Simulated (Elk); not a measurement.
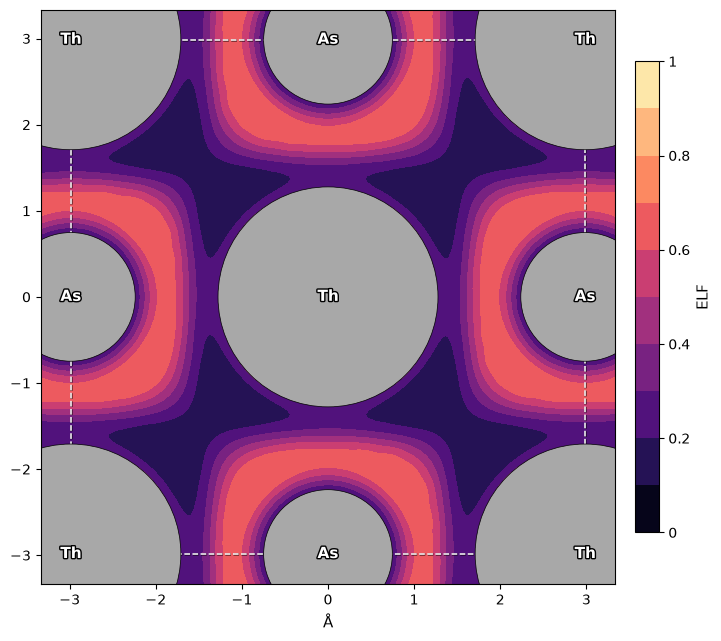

The picture shows: ThAs. Electron localisation function on the (001) plane of the conventional cell. Grey discs cover the atomic cores.

Space group Fm-3m.

Level of theory: Elk Kohn-Sham DFT of a periodic cell, r2SCAN-L, spin-orbit coupling, APW+lo in Elk.

The calculation treats all electrons.

> Read the bonding off the picture.

The section cuts through Th and As sites.
Th–As (2.99 Å): the ELF peaks at about 0.65 in the valence shell of As, 1.1 Å from its nucleus, and is about 0.25 at the midpoint.

Run time: the Elk run behind this (2 atoms in its input) took 15 min (wall time) on 4 threads of Arm Neoverse N1. The command was `OMP_NUM_THREADS=4 elk`. The host was shared with other jobs.
